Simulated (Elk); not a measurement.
# Collinear magnetic orders of TiClO with Elk

Wanted: the moments of TiClO and the energy of each order that was tried.

Main program and level: Elk 11.2.3 (patched build); PBE with U = 3.00 eV on Ti d; all-electron APW+lo, Dirac cores, scalar-relativistic bands.

The database entry behind the starting cell differs from later determinations by our own check (old inner coordinates), so it need not match the best structure at ambient conditions.

## Step 1: Set-up

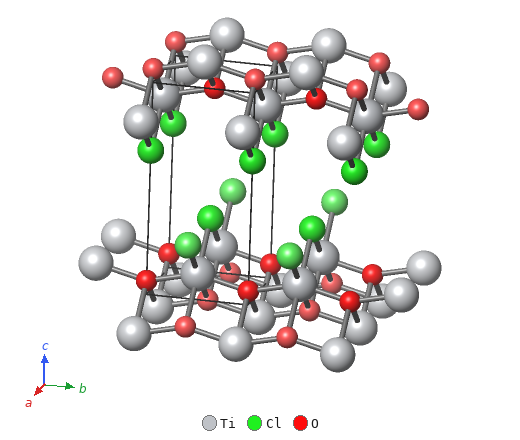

The cell as given, slightly off an axis (titanium light grey, chlorine green, oxygen red). 1×2×1 cells are drawn. Some periodic images of atoms are drawn too.

## Step 2: Run 1 (ferro ++)

Parallel moments need no larger cell; this start tests for a ferromagnetic state only. A Hubbard term is added for the open shell, at a value in common use.

Moments are seeded by fields in the spheres (the last three columns under atoms), set against the wanted direction and reduced each loop.

elk.in reads:

```
tasks
  0

xctype
  20

rgkmax
  7.0

nempty
  8

swidth
  0.003675

reducebf
  0.6

epsengy
  1e-05

maxscl
  100

lmaxi
  3

spinpol
  .true.

sppath
  './'

avec
  6.38727430124 0.00000000000 0.00000000000
  0.00000000000 7.16206201233 0.00000000000
  0.00000000000 0.00000000000 15.17450078074

atoms
  3
  'Ti.in'
  2
  0.0000000000 0.5000000000 0.1220000000   0.000000 0.000000 -0.100000
  0.5000000000 0.0000000000 0.8780000000   0.000000 0.000000 -0.100000
  'Cl.in'
  2
  0.5000000000 0.5000000000 0.3200000000   0.000000 0.000000 0.000000
  0.0000000000 0.0000000000 0.6800000000   0.000000 0.000000 0.000000
  'O.in'
  2
  0.5000000000 0.5000000000 0.9350000000   0.000000 0.000000 0.000000
  0.0000000000 0.0000000000 0.0650000000   0.000000 0.000000 0.000000

ngridk
  8 6 4

dft+u
  1 1
  1 2 0.110248 0.000000
```

Command:

```bash
$ OMP_NUM_THREADS=4 elk
```

Numbers of over 12 decimals in the logs are rounded to 6 here.

The program printed:

```text
Warning(init1): few empty states an atom for a second variation :    8.000000000
 they are its basis, with spin, DFT+U, afieldc (12 by default), in Hartree-Fock and RDMFT; 30 and more for pressures
Warning(gndstate): forces or DFT+U at lmaxo under 8 : 6
  [figures from our tests cut]: type lmaxo 8 and lmaxapw 10

--- INFO.OUT ---
┌─────────────────────────┐
│ Elk code version 11.2.3 │
└─────────────────────────┘

All units are atomic (Hartree, Bohr, etc.)

┌─────────────────────────────────────────────────┐
│ Ground-state run starting from atomic densities │
└─────────────────────────────────────────────────┘

Lattice vectors :
   6.387274301       0.000000000       0.000000000
   0.000000000       7.162062012       0.000000000
   0.000000000       0.000000000       15.17450078

Reciprocal lattice vectors :
  0.9837036913       0.000000000       0.000000000
   0.000000000      0.8772871970       0.000000000
   0.000000000       0.000000000      0.4140620768

Unit cell volume      :    694.1735418
Brillouin zone volume :   0.3573317024

Muffin-tin inner radius fraction :   0.1000000000E-01

Nuclei treated as point charges

Species : 1 (Ti)
 parameters loaded from : Ti.in
 name : titanium
 nuclear charge    :   -22.00000000
 electronic charge :    22.00000000
 atomic mass :    87256.20317
 muffin-tin radius :    2.076576050
 number of radial points in muffin-tin :    993
 inner part over the whole radius :   0.9949150235E-02
 number on inner part of muffin-tin    :    696
 approximate nuclear radius :   0.6805665174E-04
 number of mesh points to nuclear radius :    328
 atomic positions (lattice), magnetic fields (Cartesian) :
  1 :   0.25000000  0.25000000  0.12200000    0.00000000  0.00000000 -0.10000000
  2 :  -0.25000000 -0.25000000 -0.12200000    0.00000000  0.00000000 -0.10000000

Species : 2 (Cl)
 parameters loaded from : Cl.in
 name : chlorine
 nuclear charge    :   -17.00000000
 electronic charge :    17.00000000
 atomic mass :    64626.86550
 muffin-tin radius :    2.200000000
 number of radial points in muffin-tin :    793
 inner part over the whole radius :   0.9992010025E-02
 number on inner part of muffin-tin    :    555
 approximate nuclear radius :   0.6305718926E-04
 number of mesh points to nuclear radius :    253
 atomic positions (lattice), magnetic fields (Cartesian) :
  1 :  -0.25000000  0.25000000  0.32000000    0.00000000  0.00000000  0.00000000
  2 :   0.25000000 -0.25000000 -0.32000000    0.00000000  0.00000000  0.00000000

Species : 3 (O)
 parameters loaded from : O.in
 name : oxygen
 nuclear charge    :   -8.000000000
 electronic charge :    8.000000000
 atomic mass :    29165.12205
 muffin-tin radius :    1.557432038
 number of radial points in muffin-tin :    593
 inner part over the whole radius :   0.9917619975E-02
 number on inner part of muffin-tin    :    406
 approximate nuclear radius :   0.5115538663E-04
 number of mesh points to nuclear radius :    175
 atomic positions (lattice), magnetic fields (Cartesian) :
  1 :  -0.25000000  0.25000000 -0.06500000    0.00000000  0.00000000  0.00000000
  2 :   0.25000000 -0.25000000  0.06500000    0.00000000  0.00000000  0.00000000

Total number of atoms per unit cell :    6
Total muffin-tin volume :    195.8698712
 ratio of muffin-tin to unit cell volume :   0.2821626861

Spin treatment :
 spin-polarised
 global magnetic field (Cartesian) :    0.000000000       0.000000000       0.000000000
 collinear magnetisation in z-direction

Number of Bravais lattice symmetries :    8
Number of crystal symmetries         :    8
Crystal has inversion symmetry
Real symmetric eigensolver will be used

k-point grid :      8     6     4
k-point offset :    0.000000000       0.000000000       0.000000000
k-point set is reduced with full crystal symmetry group
Total number of k-points :       60

Muffin-tin radius times maximum |G+k| :    7.000000000
 using average radius
Maximum |G+k| for APW functions       :    3.599583628
Maximum (1/2)|G+k|²                   :    6.478501148
Maximum |G| for potential and density :    12.00000000
Constant for pseudocharge density :    7
 order of it for each species :   14  14  14
 order of it for pair densities of each species (exact exchange by exxq0 0: 14) :   11  13   5
Radial integration step length :    1

G-vector grid sizes :     25    28    60
Number of G-vectors :    20271

Maximum angular momentum used for
 APW functions            :    8
 outer part of muffin-tin :    6
 inner part of muffin-tin :    3

Total nuclear charge    :   -94.00000000
Total core charge       :    44.00000000
Total valence charge    :    50.00000000
Total excess charge     :    0.000000000
Total electronic charge :    94.00000000

Effective Wigner radius, rₛ :    1.208047093

Number of empty states         :     48
Total number of valence states :    148
Total number of core states    :     44

Third-order local-orbitals added for an l without core states : T
Total number of local-orbitals :     62

Exchange-correlation functional :     20     0     0
 Perdew-Burke-Ernzerhof, Phys. Rev. Lett. 77, 3865 (1996)
 gradient requirement :    1
 generalised gradient approximation (GGA)

DFT+U calculation
 fully localised limit (FLL)
 see Phys. Rev. B 52, R5467 (1995)
 species : 1 (Ti), l = 2, U =   0.11024800, J =   0.00000000

Smearing type :    3
 Fermi-Dirac
Smearing width :   0.3675000000E-02
Effective electronic temperature (K) :    1160.473216

Mixing type :    3
 Broyden mixing, J. Phys. A: Math. Gen. 17, L317 (1984)

Kohn-Sham potential initialised from atomic data

┌──────────────────────────────┐
│ Self-consistent loop started │
└──────────────────────────────┘

┌─────────────────┐
│ Loop number : 1 │
└─────────────────┘

Energies :
 Fermi                       :     0.96126300074570E-01
 sum of occupied eigenvalues :     -1610.5835593237
 electron kinetic            :      2801.7266559002
 core electron kinetic       :      2593.1528135601
 Coulomb                     :     -5426.3644266396
 Coulomb potential           :     -4196.6284110131
 nuclear-nuclear             :     -362.28378576291
 electron-nuclear            :     -5941.7864980260
 Hartree                     :      877.70585714935
 Madelung                    :     -3328.0502211331
 xc potential                :     -215.61915485722
 xc effective B-field        :    -0.37166125949931E-01
 external B-field            :      0.000000
 exchange                    :     -154.47686035961
 correlation                 :     -3.788448
 DFT+U                       :     0.28757131828119E-01
 electron entropic           :    -0.38867918319661E-02
 total energy                :     -2782.8782086724
 (external B-field energy excluded from total)

[...]
Coulomb                     :     -5426.1363208979
 Coulomb potential           :     -4198.3458677169
 nuclear-nuclear             :     -362.28378576291
 electron-nuclear            :     -5939.5953668487
 Hartree                     :      875.74283171368
 Madelung                    :     -3326.9633870395
 xc potential                :     -217.03542247066
 xc effective B-field        :    -0.39209317571235E-01
 external B-field            :      0.000000
 exchange                    :     -154.44858136774
 correlation                 :     -3.786332
 DFT+U                       :     0.28229075867078E-01
 electron entropic           :    -0.30937879773702E-02
 total energy                :     -2779.2953576026
 (external B-field energy excluded from total)

Density of states at Fermi energy :    65.72544048
 (states/Hartree/unit cell)

Estimated indirect band gap :   0.8709507705E-03
 from k-point 33 to k-point 53
Estimated direct band gap   :   0.8662424815E-02
 at k-point 48

Charges :
 core                        :    44.00000000
 valence                     :    50.00000000
 interstitial                :    8.711039663
 muffin-tins (core leakage)
  species : 1 (Ti)
   atom 1                    :    19.26228848     ( -0.1890062826E-06)
   atom 2                    :    19.26228848     ( -0.1890062826E-06)
  species : 2 (Cl)
   atom 1                    :    15.74178967     (  0.1504226271E-04)
   atom 2                    :    15.74178967     (  0.1504226271E-04)
  species : 3 (O)
   atom 1                    :    7.640402025     ( -0.8629827608E-07)
   atom 2                    :    7.640402025     ( -0.8629827608E-07)
 total in muffin-tins        :    85.28896034
 total calculated charge     :    93.99979264
 total charge                :    94.00000000
 error                       :   0.2073599373E-03

Moments :
 interstitial                :   0.4871267014
 muffin-tins
  species : 1 (Ti)
   atom 1                    :   0.7499451797
   atom 2                    :   0.7499451797
  species : 2 (Cl)
   atom 1                    :   0.2902397101E-02
   atom 2                    :   0.2902397101E-02
  species : 3 (O)
   atom 1                    :   0.2792752452E-02
   atom 2                    :   0.2792752452E-02
 total in muffin-tins        :    1.511280659
 total moment                :    1.998407360

RMS change in Kohn-Sham potential (target) :    4.476518403     (  0.1000000000E-05)
Absolute change in total energy (target)   :    3.582851070     (  0.1000000000E-04)

[... loops 3 to 20 left out ...]

┌──────────────────┐
│ Loop number : 21 │
└──────────────────┘

Energies :
 Fermi                       :     0.200728
 sum of occupied eigenvalues :     -1599.1004100225
 electron kinetic            :      2802.6510875838
 core electron kinetic       :      2592.3923206827
 Coulomb                     :     -5426.0750321970
 Coulomb potential           :     -4197.2833304918
 nuclear-nuclear             :     -362.28378576291
 electron-nuclear            :     -5940.4340280330
 Hartree                     :      876.64278159897
 Madelung                    :     -3327.4333669511
 xc potential                :     -204.39607358092
 xc effective B-field        :    -0.72093454858242E-01
 external B-field            :      0.000000
 exchange                    :     -154.22425169957
 correlation                 :     -3.791895
 DFT+U                       :     0.76402506190700E-01
 electron entropic           :    -0.51496631457699E-04
 total energy                :     -2781.3637403436
 (external B-field energy excluded from total)

Density of states at Fermi energy :   0.5359707839
 (states/Hartree/unit cell)

Estimated indirect band gap :   0.3914970023E-01
 from k-point 30 to k-point 41
Estimated direct band gap   :   0.4824748237E-01
 at k-point 43

Charges :
 core                        :    44.00000000
 valence                     :    50.00000000
 interstitial                :    9.008918388
 muffin-tins (core leakage)
  species : 1 (Ti)
   atom 1                    :    19.64780079     ( -0.1895823925E-06)
   atom 2                    :    19.64780079     ( -0.1895823925E-06)
  species : 2 (Cl)
   atom 1                    :    15.76861621     (  0.1530723086E-04)
   atom 2                    :    15.76861621     (  0.1530723086E-04)
  species : 3 (O)
   atom 1                    :    7.079123803     ( -0.8040110311E-07)
   atom 2                    :    7.079123803     ( -0.8040110311E-07)
 total in muffin-tins        :    84.99108161
 total calculated charge     :    93.99989257
 total charge                :    94.00000000
 error                       :   0.1074277250E-03

Moments :
 interstitial                :   0.3596353592
 muffin-tins
  species : 1 (Ti)
   atom 1                    :   0.8195872117
   atom 2                    :   0.8195872117
  species : 2 (Cl)
   atom 1                    :   0.1423383710E-01
   atom 2                    :   0.1423383710E-01
  species : 3 (O)
   atom 1                    :  -0.1359989859E-01
   atom 2                    :  -0.1359989859E-01
 total in muffin-tins        :    1.640442300
 total moment                :    2.000077660

RMS change in Kohn-Sham potential (target) :   0.5317690602E-06 (  0.1000000000E-05)
Absolute change in total energy (target)   :   0.8207292467E-05 (  0.1000000000E-04)

Convergence targets achieved

┌──────────────────┐
│ Loop number : 22 │
└──────────────────┘

Energies :
 Fermi                       :     0.200728
 sum of occupied eigenvalues :     -1599.1004172902
 electron kinetic            :      2802.6510877545
 core electron kinetic       :      2592.3923232594
 Coulomb                     :     -5426.0750350641
 Coulomb potential           :     -4197.2833360385
 nuclear-nuclear             :     -362.28378576291
 electron-nuclear            :     -5940.4340282039
 Hartree                     :      876.64277890276
 Madelung                    :     -3327.4333670449
 xc potential                :     -204.39607556267
 xc effective B-field        :    -0.72093419342254E-01
 external B-field            :      0.000000
 exchange                    :     -154.22425191792
 correlation                 :     -3.791895
 DFT+U                       :     0.76402474514523E-01
 electron entropic           :    -0.51491747018448E-04
 total energy                :     -2781.3637432714
 (external B-field energy excluded from total)

Density of states at Fermi energy :   0.5359089519
 (states/Hartree/unit cell)

Estimated indirect band gap :   0.3915077222E-01
 from k-point 30 to k-point 41
Estimated direct band gap   :   0.4824802002E-01
 at k-point 43

Charges :
 core                        :    44.00000000
 valence                     :    50.00000000
 interstitial                :    9.008918433
 muffin-tins (core leakage)
  species : 1 (Ti)
   atom 1                    :    19.64780053     ( -0.1895826340E-06)
   atom 2                    :    19.64780053     ( -0.1895826340E-06)
  species : 2 (Cl)
   atom 1                    :    15.76861592     (  0.1530722694E-04)
   atom 2                    :    15.76861592     (  0.1530722694E-04)
  species : 3 (O)
   atom 1                    :    7.079124338     ( -0.8040120791E-07)
   atom 2                    :    7.079124338     ( -0.8040120791E-07)
 total in muffin-tins        :    84.99108157
 total calculated charge     :    93.99989257
 total charge                :    94.00000000
 error                       :   0.1074286442E-03

Moments :
 interstitial                :   0.3596357615
 muffin-tins
  species : 1 (Ti)
   atom 1                    :   0.8195867159
   atom 2                    :   0.8195867159
  species : 2 (Cl)
   atom 1                    :   0.1423409123E-01
   atom 2                    :   0.1423409123E-01
  species : 3 (O)
   atom 1                    :  -0.1359985834E-01
   atom 2                    :  -0.1359985834E-01
 total in muffin-tins        :    1.640441898
 total moment                :    2.000077659

┌──────────────────────────────┐
│ Self-consistent loop stopped │
└──────────────────────────────┘

Warning : forces or DFT+U at lmaxo under 8 : 6

Wrote STATE.OUT
```

Wall time 8.1 min (4 threads of Arm Neoverse V1, shared host); peak memory 0.51 GiB.

Spin moment in the muffin-tin sphere by atom:

```csv
atom,spin moment in the muffin-tin sphere (μB)
Ti1,0.820
Ti2,0.820
Cl3,0.014
Cl4,0.014
O5,-0.014
O6,-0.014
```

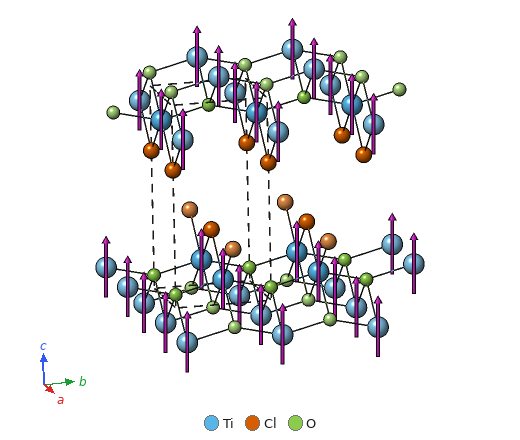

Spin moment in the muffin-tin sphere as arrows, the longest 0.820 μB. Up and down stand for the sign. Arrows give size and sign along the axis of quantisation, drawn up and down the page. 1×2×1 cells are drawn. Some periodic images of atoms are drawn too.

Read from the output:

| Property | Result |
| --- | --- |
| density of states at the Fermi level | 0.01969 states/eV/cell |
| moment between the spheres | 0.3596 μB |
| magnetization | 2.000 μB |
| final state | ferromagnetic |

After 22 cycles the largest moment stands at 0.820 μB.

[end of part 1 of 2]

[Logs and program files are shortened in this print: banners, set-up blocks, solver, clock and traceback lines can be left out without a mark of their own.]

[Logs are printed without paths, hosts, clocks, repeated set-up lines and the standing remarks that a program may print on its own settings, such as how far it seeks lower states.]

[Hosts, paths, dates, database ids (printed as entryN), source tags and the programs' standing remarks are cut or masked in the printed files.]

[Where a cell is said to come from a database of computed structures, the database is the Materials Project.]
